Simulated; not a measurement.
**Run report: AlN, single-point calculation**

- system: AlN (4 atoms in the cell)
- method: DFT, LDA, paw_fr, spin-orbit coupling, PAW set soft_1

The structure derives from an entry of the Crystallography Open Database.

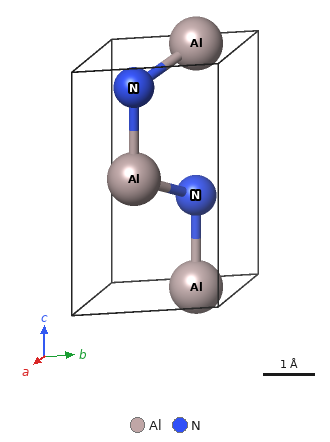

The structure as given in the input (ball-and-stick view of the cell of the calculation, seen slightly off an axis). Near neighbours in the crystal (not all of them lie inside the picture): Al has 4 N at 1.84 to 1.86 Å; N has 4 Al at 1.84 to 1.86 Å.

**Results in brief**

| quantity | value |
| --- | --- |
| outcome | converged |
| space group (tolerance 0.01 Å) | P6₃mc (186) |
| electrons treated | 16 |
| free energy | −1779.5920 eV |
| Fermi energy | 10.070 eV |
| gap on the k-point mesh | 4.89 eV |
| net moment of the cell | 0.00 μB |
| integrated absolute moment | 0.00 μB |
| pressure | 14.83 GPa |
| largest force (length of the vector) | 0.002 eV/Å |
| hardware | 1 thread of Intel Xeon @ 2.50GHz (Skylake/Cascade Lake), 32 GiB of memory available, shared host |
| wall time | 11 s |
| peak memory | 0.45 GiB |

Settings chosen away from the usual ones: hamiltonian.pseudopotentials set to {"kind": "paw_fr"}; magnetization set to {"noncollinear": true, "spin_orbit": true}; scf.convergence.dr2_threshold set to 1e-09. Warnings of the run: the PAW datasets were made with another functional; the SCF threshold is looser than advised for the printed stress.

**Input file**
```yaml
crystal:
  lattice:
    - [2.996, 0.0, 0.0]
    - [-1.498, 2.5946121098, 0.0]
    - [0.0, 0.0, 4.943584266]
  atoms:
    - { symbol: Al, position: [0.3333333333, 0.6666666667, 0.0044891132] }
    - { symbol: Al, position: [0.6666666667, 0.3333333333, 0.5044891132] }
    - { symbol: "N", position: [0.3333333333, 0.6666666667, 0.3805108868] }
    - { symbol: "N", position: [0.6666666667, 0.3333333333, 0.8805108868] }
basis:
  ecutwfc: 520.0
kpoints:
  mp_grid: { grid: [9, 9, 6] }
hamiltonian:
  xc: lda
  pseudopotentials: { kind: paw_fr, paw: { folder: soft_1 } }
scf:
  occupations: { method: gaussian, width: 0.05 }
  convergence: { dr2_threshold: 1.0e-09 }
output:
  forces: true
  eigenvalues: true
  stress: true
magnetization:
  noncollinear: true
  spin_orbit: true
```

Launch command:
```bash
dft run input.yaml --threads 1 --pin off --max-ram 2048MiB --backend cpu --events-out ev --progress --plain --runs-dir out
```

**Output**
```
Warning: [file] the record states the generating functional pbe (its physics header spells it `PBE`), which answers neither for hamiltonian.xc's functional nor for the lda family's — results may be inconsistent (PPs are generated against a specific XC)
Warning: [file] the record states the generating functional pbe (its physics header spells it `PBE`), which answers neither for hamiltonian.xc's functional nor for the lda family's — results may be inconsistent (PPs are generated against a specific XC)
Warning: output.stress: scf.convergence.dr2_threshold = 1e-9 eV is looser than the 4e-10 eV advised for a printed stress (1e-10 eV for each atom of the cell: 4). What an SCF threshold leaves in a stress goes as its square root, and in the free energy as the threshold itself, and one threshold admits the most on a small cell: of the crystals measured, under no hybrid functional and no lock of the moments, on runs that ended without the residual-converged pass, on stresses that held no estimate of that error, the worst erred by over 100 MPa in a component at 1e-7 eV an atom and by under 5 at 1e-10. Set scf.convergence.dr2_threshold to 4e-10 eV or tighter. The threshold is an SCF's pass mark: one that does not reach it within its budget of iterations ends unconverged, or closes short of it on a stop that the run arms, and scf.convergence.dr2_threshold's page says what that costs each kind of run
Engine: dft, x86_64-unknown-linux-gnu
Pseudopotentials: kind: paw_fr
Pseudopotential: Al, paw, valence charge 3, recommended cutoff 420 eV (normal), [file]
Pseudopotential: N, paw, valence charge 5, recommended cutoff 420 eV (normal), [file]
Functional definition: SPW92
  exchange = slater_x
  correlation = pw_c
non-collinear run that drives no moment, with spin-orbit: no starting moment large enough to seed its density (crystal.atoms[].spin), no starting occupations that ask for one, no magnetisation constraint and no magnetic field, so the semilocal B_xc is pinned to zero
Crystal: 4 atoms, lattice volume = 38.429 Å³
Basis set: ecut = 520 eV, 1039 PW (Γ)
Bands: 24, of which v1, the nominal top of the filled ones, is band 16 counted from 1 (15 counted from 0)
Symmetry: 12 space group operations + 12 with time reversal
Magnetic group: BNS 186.204 (UNI 1434), of the structure as read, at distance tolerance 3.4e-5 Å
k-points: 48 of 486 (time reversal used)
Projection manifold: j_resolved (fully-relativistic pseudo-atomic orbitals)
Non-local potential: Al, projectors of the file, resolved by j, l = 0: 2, l = 1: 4, l = 2: 2
Non-local potential: N, projectors of the file, resolved by j, l = 0: 2, l = 1: 4, l = 2: 2
PAW form: soft (Blöchl's): semilocal exchange-correlation on the pseudo side does not see the compensation charge
PAW frozen core: Al, regenerated for the run's functional, and the local potential with it (the file was generated under x = pbe(κ = 0.804, μ = 0.2195149727645171), c = pbe(β = 0.06672455060314922))
PAW frozen core: N, regenerated for the run's functional, and the local potential with it (the file was generated under x = pbe(κ = 0.804, μ = 0.2195149727645171), c = pbe(β = 0.06672455060314922))
PAW one-centre angular grid: Al, 110 points (default); XC on 64 Gauss nodes
PAW one-centre angular grid: N, 110 points (default); XC on 64 Gauss nodes
Initial density: superposition of atomic densities (chi_scale 0.1, normalization cell, long waves kept (reshape's long-wave potential 0.00 eV rms))
Initial wavefunctions: pseudopotential atomic-orbital guess
Functional: x = slater, c = lda
SCF iter   1: F=—  HF=-1782.988128 eV  |F-HF|=—  |Δ(HF+E_count)|=         —  Δρ=1.50e-1  dr2=9.98e0  dr2_m=0.00e0 (ungated)  ethr=3.10e-3  |M|=0.00e0 ∫|m|=0.00e0 μB  |m|>n=0.0e0 m-floor=0.0e0 τ_xc=0.0e0  β_m=0.30  ⟨swp⟩=6.5  Hψ=6783  notcnv=0  defer=4
preconditioner: auto → none  [insulator: Δε(μ)=6.532 eV  Ē_g=14.913 eV  σ=0.050 eV  W_gap=1.00  n_scr=2 (ndim 8)  ℏωp=24.0 eV  f_vac=0.000  D(μ)=0.00/eV (n_scr^D=0)  ε∞_Penn≈3.6]
SCF iter   2: F=—  HF=-1779.918282 eV  |F-HF|=—  |Δ(HF+E_count)|=    3.07e0  Δρ=4.78e-2  dr2=7.98e-1  dr2_m=0.00e0 (ungated)  ethr=3.10e-3  |M|=0.00e0 ∫|m|=0.00e0 μB  |m|>n=0.0e0 m-floor=0.0e0 τ_xc=0.0e0  β_m=0.35  ⟨swp⟩=3.0  Hψ=2702  notcnv=0  defer=180
SCF iter   3: F=—  HF=-1779.650899 eV  |F-HF|=—  |Δ(HF+E_count)|=   2.67e-1  Δρ=2.73e-2  dr2=1.34e-1  dr2_m=0.00e0 (ungated)  ethr=3.10e-3  |M|=0.00e0 ∫|m|=0.00e0 μB  |m|>n=0.0e0 m-floor=0.0e0 τ_xc=0.0e0  β_m=0.60  ⟨swp⟩=2.2  Hψ=1870  notcnv=0  defer=180
SCF iter   4: F=—  HF=-1779.592152 eV  |F-HF|=—  |Δ(HF+E_count)|=   5.87e-2  Δρ=9.78e-4  dr2=2.27e-4  dr2_m=0.00e0 (ungated)  ethr=8.37e-4  |M|=0.00e0 ∫|m|=0.00e0 μB  |m|>n=0.0e0 m-floor=0.0e0 τ_xc=0.0e0  β_m=0.67  ⟨swp⟩=2.0  Hψ=1270  notcnv=0  defer=180
SCF iter   5: F=—  HF=-1779.592024 eV  |F-HF|=—  |Δ(HF+E_count)|=   1.28e-4  Δρ=2.02e-4  dr2=9.22e-6  dr2_m=0.00e0 (ungated)  ethr=1.42e-6  |M|=0.00e0 ∫|m|=0.00e0 μB  |m|>n=0.0e0 m-floor=0.0e0 τ_xc=0.0e0  β_m=0.77  ⟨swp⟩=2.1  Hψ=1620  notcnv=0  defer=180
SCF iter   6: F=—  HF=-1779.592021 eV  |F-HF|=—  |Δ(HF+E_count)|=   2.27e-6  Δρ=2.16e-5  dr2=9.23e-8  dr2_m=0.00e0 (ungated)  ethr=5.76e-8  |M|=0.00e0 ∫|m|=0.00e0 μB  |m|>n=0.0e0 m-floor=0.0e0 τ_xc=0.0e0  β_m=0.77  ⟨swp⟩=2.0  Hψ=1688  notcnv=0  defer=180
SCF iter   7: F=—  HF=-1779.592022 eV  |F-HF|=—  |Δ(HF+E_count)|=   5.31e-7  Δρ=3.33e-6  dr2=1.03e-9  dr2_m=0.00e0 (ungated)  ethr=5.77e-10  |M|=0.00e0 ∫|m|=0.00e0 μB  |m|>n=0.0e0 m-floor=0.0e0 τ_xc=0.0e0  β_m=0.86  ⟨swp⟩=2.6  Hψ=1841  notcnv=0  defer=180
SCF iter   8: F=-1779.592022 eV  HF=-1779.592022 eV  |F-HF|=2.41e-11  |Δ(HF+E_count)|=  1.36e-10  Δρ=3.54e-7  dr2=3.51e-11  dr2_m=0.00e0 (ungated)  ethr=6.25e-12  |M|=0.00e0 ∫|m|=0.00e0 μB  |m|>n=0.0e0 m-floor=0.0e0 τ_xc=0.0e0  ⟨swp⟩=9.7  Hψ=5025  notcnv=0
SCF 1 converged in 8 iterations: F = -1779.592022 eV  dr2 = 3.51e-11
  greatest PAW one-centre occupation: 0.788 electrons in one spin orbital (limit 2), on the N atom at site 3 (counted from 0), in its partial waves of l = 0
SCF converged after 8 iterations
Magnetization: |M| = 0.0000 μB,  M = (+0.0000, +0.0000, +0.0000) μB
Absolute magnetization: 0.0000 μB (∫|m|)
  site 0: m = (+0.0000, +0.0000, +0.0000) μB, |m| = 0.0000 μB  (R = 0.76 Å)
  site 1: m = (+0.0000, +0.0000, +0.0000) μB, |m| = 0.0000 μB  (R = 0.76 Å)
  site 2: m = (+0.0000, +0.0000, +0.0000) μB, |m| = 0.0000 μB  (R = 0.76 Å)
  site 3: m = (+0.0000, +0.0000, +0.0000) μB, |m| = 0.0000 μB  (R = 0.76 Å)
Free energy (F): -1779.592022 eV
Harris-Foulkes:  -1779.592022 eV  (|F-HF|=2.41e-11)
Internal energy: -1779.592022 eV  (E = F + TS)
E sigma→0 (E₀):  -1779.592022 eV
Fermi energy:    10.070317 eV
--- Per-component energies (eV) ---
  E_band       = 38.159285
  E_kinetic    = 319.296129
  E_local      = -406.033268  (includes V_loc(G=0)·N_el)
  E_nonlocal   = 94.867231
  E_hartree    = 149.062501
  E_xc         = -198.018294
  E_vxc        = -215.851337  (∫ρ·V_xc dr)
  E_paw        = -1130.393455  (= ΣΔE_a)
  E_vpaw       = -52.244376  (= ΣTr[D̂ρ^β])
  E_aug_tail   = -0.000071  (compensation charges beyond the density's cutoff)
  E_ewald      = -608.644448
  E_core_change = 0.271653  (= ΣΔE_core)
  E_smearing   = -0.000000  (= −TS)
  E_closure    = 0.000000  (closes the sum)
  Σ components = -1779.592022   (vs F -1779.592022, Δ=0.00e0)
--- Forces (eV/Å), atoms counted from 1 ---
  atom   1  Al     0.00000000    -0.00000000    -0.00175031
  atom   2  Al     0.00000000     0.00000000    -0.00175031
  atom   3  N     -0.00000000     0.00000000     0.00174835
  atom   4  N      0.00000000    -0.00000000     0.00174835
  max |Σ_I F_I| component: 3.91e-6 eV/Å
--- Stress (GPa, compression-positive) ---
       18.363272       0.000000       0.000000
       -0.000000      18.363272      -0.000000
        0.000000       0.000000       7.775468
  P = ⅓ Tr σ = 14.8340 GPa (148.340 kbar)
--- Band table (eV; the first three rows and the last of 48) ---
  k-point 0: bands = ["-7.7656", "-7.7656", "-5.4218", "-5.4218", "1.2281", "1.2281", "7.0266", "7.0266", "7.0426", "7.0426", "7.5505", "7.5505", "7.6133", "7.6133", "7.6249", "7.6249", "12.6856", "12.6856", "15.3416", "15.3416", "18.7037", "18.7037", "19.6184", "19.6184"]
  k-point 1: bands = ["-7.6527", "-7.6527", "-5.6579", "-5.6579", "1.6377", "1.6377", "6.9550", "6.9550", "7.0638", "7.0638", "7.0796", "7.0796", "7.5708", "7.5708", "7.5839", "7.5839", "13.1628", "13.1628", "15.3984", "15.3984", "18.5351", "18.5351", "19.5886", "19.5886"]
  k-point 2: bands = ["-7.3243", "-7.3243", "-6.2077", "-6.2077", "2.6963", "2.6963", "5.6263", "5.6263", "7.1669", "7.1669", "7.1822", "7.1822", "7.4596", "7.4596", "7.4733", "7.4733", "14.1306", "14.1306", "15.4166", "15.4166", "18.2742", "18.2742", "19.2412", "19.2412"]
  k-point 47: bands = ["-4.7860", "-4.7860", "-4.7823", "-4.7823", "2.7452", "2.7452", "2.7503", "2.7503", "3.5600", "3.5600", "3.5651", "3.5651", "6.8031", "6.8031", "6.8075", "6.8075", "15.1401", "15.1401", "15.1484", "15.1484", "15.8362", "15.8362", "15.8388", "15.8388"]
```
